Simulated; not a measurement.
**Ta2Si: single-point calculation**

- system: Ta2Si (6 atoms in the cell)
- method: DFT r2SCAN, scalar-relativistic, plane waves, PAW, no spin polarisation

The structure derives from a Materials Project entry. It belongs to a series of runs on one base structure; here: mode 9 (162.5 1/cm) frozen in, largest displacement -0.150 A. Figures and captions count atoms from 1; the log counts them from 0 in places.

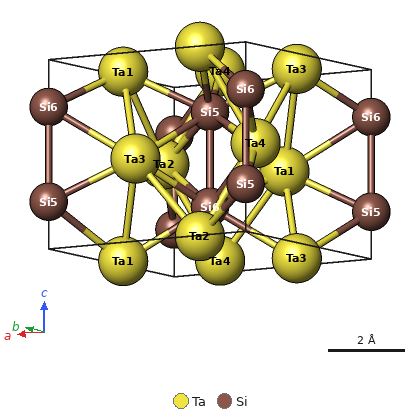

Figure 1. The input geometry (ball-and-stick view of the cell 2 times as large as that of the calculation, set on its symmetry axes, seen at an oblique angle; atoms are numbered from 1 in the order of the input). An atom can appear more than once, as a periodic image.

Input:
```yaml
crystal:
  lattice:
    - [-3.0841136445, 3.0841136445, 2.5247022101]
    - [3.0841136445, -3.0841136445, 2.5247022101]
    - [3.0841136445, 3.0841136445, -2.5247022101]
  atoms:
    - { symbol: Ta, position: [0.6338780479, 0.8067090045, 0.5] }
    - { symbol: Ta, position: [0.8661219521, 0.3661219521, 0.1728309566] }
    - { symbol: Ta, position: [0.3067090045, 0.1338780479, 0.5] }
    - { symbol: Ta, position: [0.1932909955, 0.6932909955, 0.8271690434] }
    - { symbol: Si, position: [0.25, 0.25, 0.0] }
    - { symbol: Si, position: [0.75, 0.75, 0.0] }
basis:
  ecutwfc: 500
kpoints:
  mp_grid: { grid: [12, 12, 12] }
hamiltonian:
  xc: r2scan
scf:
  occupations: { method: gaussian, width: 0.15 }
output:
  forces: true
  stress: true
  eigenvalues: true
  write_density: true
  write_potential: true
  elf: true
  volumetric_format: npy
```

Run on 2 threads of Oxide Virtual Turin-like (Zen 5), 32 GiB of memory available, shared host.

Command:
```bash
dft run input.yaml --threads 2 --pin off --max-ram 5120MiB --backend cpu --events-out ev --progress --plain --runs-dir out
```

Output:
```
Engine: dft, x86_64-unknown-linux-gnu
Pseudopotentials: kind: paw
Pseudopotential: Ta, paw, valence charge 13, recommended cutoff 500 eV (meta_gga), Ta.paw
Pseudopotential: Si, paw, valence charge 4, recommended cutoff 500 eV (meta_gga), Si.paw
Functional definition: r2SCAN
  parameter k0 = 0.174
  parameter k1 = 0.065
  parameter a1 = 4.9479
  exchange = r2scan_x(k0 = k0, k1 = k1, a1 = a1)
  correlation = r2scan_c
Crystal: 6 atoms, lattice volume = 96.057 Å³
Basis set: ecut = 500 eV, 2441 PW (Γ), exchange–correlation on 160×160×160 points (64 copies of the dense FFT grid, shifted against one another)
Bands: 36, of which v1, the nominal top of the filled ones, is band 30 counted from 1 (29 counted from 0)
Symmetry: 8 space group operations
Space group: I-42m (ITA 121), of the structure as read, at distance tolerance 4.6e-5 Å
k-points: 163 of 1728 (time reversal used)
Non-local potential: Ta, projectors of the file, l = 0: 3, l = 1: 2, l = 2: 2, l = 3: 1
Non-local potential: Si, projectors of the file, l = 0: 2, l = 1: 2, l = 2: 2
PAW form: soft (Blöchl's): semilocal exchange-correlation on the pseudo side does not see the compensation charge
PAW frozen core: Ta, regenerated for the run's functional (the file was generated under x = pbe(κ = 0.804, μ = 0.2195149727645171), c = pbe(β = 0.06672455060314922))
PAW frozen core: Si, regenerated for the run's functional (the file was generated under x = pbe(κ = 0.804, μ = 0.2195149727645171), c = pbe(β = 0.06672455060314922))
PAW one-centre angular grid: Ta, 590 points (default); XC on 160 Gauss nodes
PAW one-centre angular grid: Si, 302 points (default); XC on 160 Gauss nodes
Initial density: superposition of atomic densities (neutral atoms: chi_scale 0, normalization atom), corrected by the library's trained network
Initial wavefunctions: pseudopotential atomic-orbital guess
Functional: x = r2scan, c = r2scan; τ floored in thin density (d = 2e-4 eV/Å³)
SCF iter   1: F=—  HF=-41058.227740 eV  |F-HF|=—  |Δ(HF+E_count)|=         —  Δρ=6.30e-3  dr2=3.89e-2  dr2_τ=1.03e-1  ethr=1.77e-3  ⟨swp⟩=5.5  Hψ=24994  notcnv=0
preconditioner: auto → Kerker (q_TF=auto, 2.522 Å⁻¹)  [metal: Δε(μ)=0.002 eV  Ē_g=5.723 eV  σ=0.150 eV  W_gap=0.01  n_scr=18 (ndim 8)  ℏωp=20.0 eV  f_vac=0.000  D(μ)=3.53/eV (n_scr^D=18)]
SCF iter   2: F=—  HF=-41058.313858 eV  |F-HF|=—  |Δ(HF+E_count)|=   8.61e-2  Δρ=4.25e-3  dr2=1.63e-2  dr2_τ=7.42e-4  ethr=6.48e-5  ⟨swp⟩=3.0  Hψ=12348  notcnv=0
SCF iter   3: F=—  HF=-41058.314086 eV  |F-HF|=—  |Δ(HF+E_count)|=   2.28e-4  Δρ=5.40e-4  dr2=5.10e-4  dr2_τ=1.56e-4  ethr=2.72e-5  ⟨swp⟩=2.0  Hψ=8094  notcnv=0
SCF iter   4: F=—  HF=-41058.314044 eV  |F-HF|=—  |Δ(HF+E_count)|=   4.17e-5  Δρ=2.15e-4  dr2=4.55e-5  dr2_τ=2.12e-6  ethr=8.51e-7  ⟨swp⟩=2.0  Hψ=8097  notcnv=0
SCF iter   5: F=—  HF=-41058.314046 eV  |F-HF|=—  |Δ(HF+E_count)|=   1.73e-6  Δρ=4.26e-5  dr2=2.10e-6  dr2_τ=2.29e-7  ethr=7.58e-8  ⟨swp⟩=2.0  Hψ=8119  notcnv=0
SCF iter   6: F=—  HF=-41058.314046 eV  |F-HF|=—  |Δ(HF+E_count)|=   1.04e-7  Δρ=1.36e-5  dr2=1.55e-7  dr2_τ=1.02e-8  ethr=3.50e-9  ⟨swp⟩=2.9  Hψ=10174  notcnv=0
SCF iter   7: F=-41058.314046 eV  HF=-41058.314046 eV  |F-HF|=1.96e-10  |Δ(HF+E_count)|=   2.05e-8  Δρ=1.63e-6  dr2=2.23e-9  dr2_τ=2.77e-10  ethr=1.67e-10  ⟨swp⟩=12.9  Hψ=41791  notcnv=0
SCF 1 converged in 7 iterations: F = -41058.314046 eV  dr2 = 2.23e-9
  greatest PAW one-centre occupation: 0.998 electrons in one spin orbital (limit 2), on the Ta atom at site 3 (counted from 0), in its partial waves of l = 0
SCF converged after 7 iterations
Free energy (F): -41058.314046 eV
Harris-Foulkes:  -41058.314046 eV  (|F-HF|=1.96e-10)
Internal energy: -41058.274086 eV  (E = F + TS)
E sigma→0 (E₀):  -41058.294066 eV
Entropy (-TS):   -0.039960 eV (-6.660 meV/atom)
Fermi energy:    17.534892 eV
--- Per-component energies (eV) ---
  E_band       = -469.584377
  E_kinetic    = 1559.635539
  E_local      = -2517.572673  (includes V_loc(G=0)·N_el)
  E_nonlocal   = 107.943554
  E_hartree    = 908.040862
  E_xc         = -926.886209
  E_vxc        = -996.343299  (∫ρ·V_xc dr)
  E_paw        = -34731.729809  (= ΣΔE_a)
  E_vpaw       = -488.122784  (= ΣTr[D̂ρ^β])
  E_aug_tail   = 0.000336  (compensation charges beyond the density's cutoff)
  E_vtau       = 48.793971  (kinetic-family band-sum trace: ∫τ·v_τ [+ j·A + Jᵃ·Aᵃ] dr)
  E_ewald      = -5454.527698
  E_core_change = -3.177987  (= ΣΔE_core)
  E_smearing   = -0.039960  (= −TS)
  E_closure    = 0.000000  (closes the sum)
  Σ components = -41058.314046   (vs F -41058.314046, Δ=0.00e0)
--- Forces (eV/Å), atoms counted from 1 ---
  atom   1  Ta    -0.04862912     0.04862912     2.52726093
  atom   2  Ta    -0.04862912    -0.04862912    -2.52726093
  atom   3  Ta     0.04862912    -0.04862912     2.52726093
  atom   4  Ta     0.04862912     0.04862912    -2.52726093
  atom   5  Si    -0.00000000     0.00000000    -0.00000000
  atom   6  Si     0.00000000     0.00000000    -0.00000000
  max |Σ_I F_I| component: 1.39e-16 eV/Å
--- Stress (GPa, compression-positive) ---
        3.623405       0.000000       0.000000
        0.000000       3.623405      -0.000000
       -0.000000      -0.000000       2.186184
  P = ⅓ Tr σ = 3.1443 GPa (31.443 kbar)
--- Band table (eV; the first three rows and the last of 163) ---
  k-point 0: bands = ["-52.0999", "-52.0466", "-52.0058", "-52.0058", "-18.2378", "-18.2378", "-18.1596", "-18.1375", "-18.0569", "-18.0569", "-18.0402", "-17.9806", "-17.8227", "-17.5473", "-17.5473", "-17.5227", "4.8260", "9.8038", "12.1456", "12.4829", "12.9670", "12.9670", "14.8446", "14.8446", "14.8581", "14.8581", "14.9393", "15.2734", "17.6906", "18.0070", "18.4911", "18.4911", "18.5028", "19.3092", "19.5554", "19.5554"]
  k-point 1: bands = ["-52.0988", "-52.0466", "-52.0068", "-52.0058", "-18.2492", "-18.2378", "-18.1594", "-18.1225", "-18.0610", "-18.0600", "-18.0353", "-17.9811", "-17.8111", "-17.5579", "-17.5477", "-17.5256", "4.8873", "9.8395", "11.9922", "12.1159", "13.1283", "13.2915", "14.6767", "14.7816", "14.8560", "14.8611", "14.9864", "15.2979", "17.5046", "18.0212", "18.4113", "18.4332", "18.5102", "19.4042", "19.5758", "19.8680"]
  k-point 2: bands = ["-52.0956", "-52.0467", "-52.0099", "-52.0058", "-18.2671", "-18.2366", "-18.1652", "-18.0947", "-18.0725", "-18.0589", "-18.0237", "-17.9810", "-17.7815", "-17.5871", "-17.5489", "-17.5341", "5.0639", "9.9401", "11.5697", "11.7185", "13.4152", "13.5604", "14.5657", "14.5960", "14.8588", "14.9086", "15.0246", "15.2361", "17.3011", "18.0440", "18.1487", "18.3100", "18.3919", "19.7460", "19.8853", "20.3503"]
  k-point 162: bands = ["-52.0454", "-52.0454", "-52.0412", "-52.0262", "-18.3899", "-18.3097", "-18.1562", "-18.0801", "-18.0801", "-18.0014", "-17.8928", "-17.7979", "-17.7022", "-17.7022", "-17.6276", "-17.6276", "6.9746", "9.9658", "10.8123", "10.8123", "11.3823", "13.6938", "13.6938", "14.0824", "15.1331", "15.5378", "16.4962", "16.4962", "16.6468", "16.7807", "17.3059", "17.6521", "18.2556", "18.2556", "20.7889", "21.0602"]
```

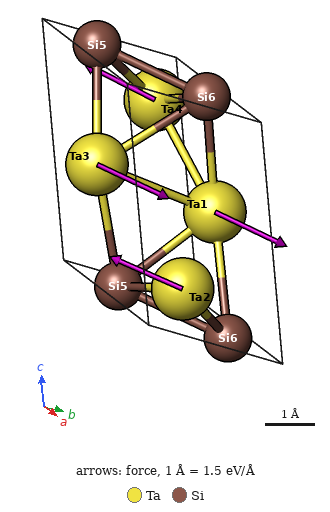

Figure 2. Forces on the atoms as pink arrows (ball-and-stick view of the cell of the calculation, seen slightly off an axis; atoms are numbered from 1 in the order of the input). The largest act on all 4 Ta atoms (2.53 eV/Å). The geometry is not a stationary point of this energy.

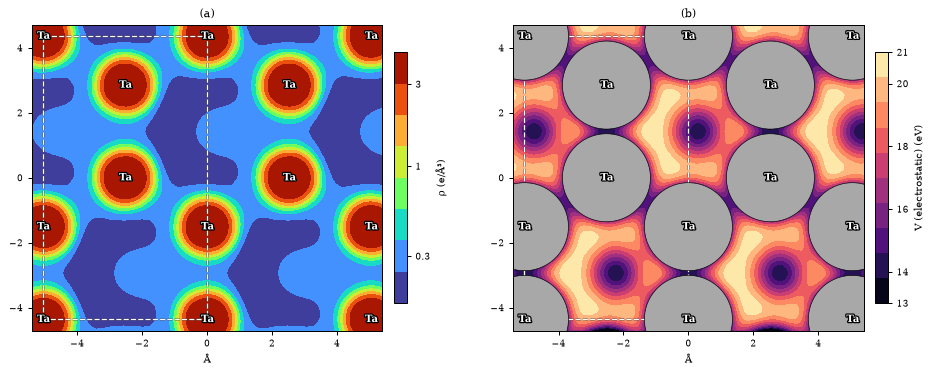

Figure 3. (a) valence electron density; (b) electrostatic potential energy of an electron on the (110) plane of the conventional cell. Grey discs, where drawn, cover atomic cores. The section cuts through Ta sites. Ta–Ta (2.85 Å): the density is about 0.31 e/Å³ at the midpoint. Ta–Ta (2.94 Å): ρ at the midpoint is about 0.3 e/Å³. Away from the nuclei the density in this plane falls to 0.16 e/Å³ at its lowest. Outside the cores the potential energy rises away from the atoms and is highest about 2.0 Å from the nearest atoms; outside the discs it spans about 7 eV, and its zero is arbitrary. Core electrons are frozen (PAW), so the fields are smoothed inside the atomic spheres.

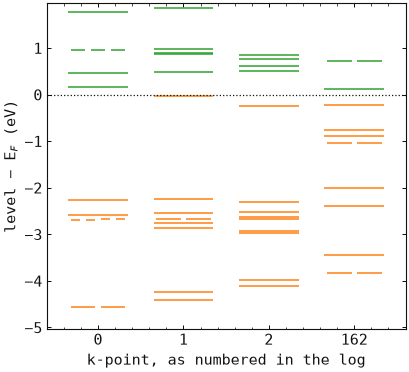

Figure 4. Kohn–Sham levels near the Fermi level (dotted) at the few k-points that the log prints; levels within 0.02 eV of each other stand side by side. The system is metallic on the full mesh.

Summary:

- outcome: converged
- space group (tolerance 0.01 Å): I-42m (121)
- electrons treated: 60
- free energy: −41058.3140 eV
- Fermi energy: 17.535 eV
- gap on the k-point mesh: none (metallic)
- pressure: 3.14 GPa
- largest force (length of the vector): 2.528 eV/Å
- wall time: 32 s (CPU time 62 s)
- peak memory: 0.96 GiB

Notes:

Spin–orbit coupling is left out, which matters for Ta.
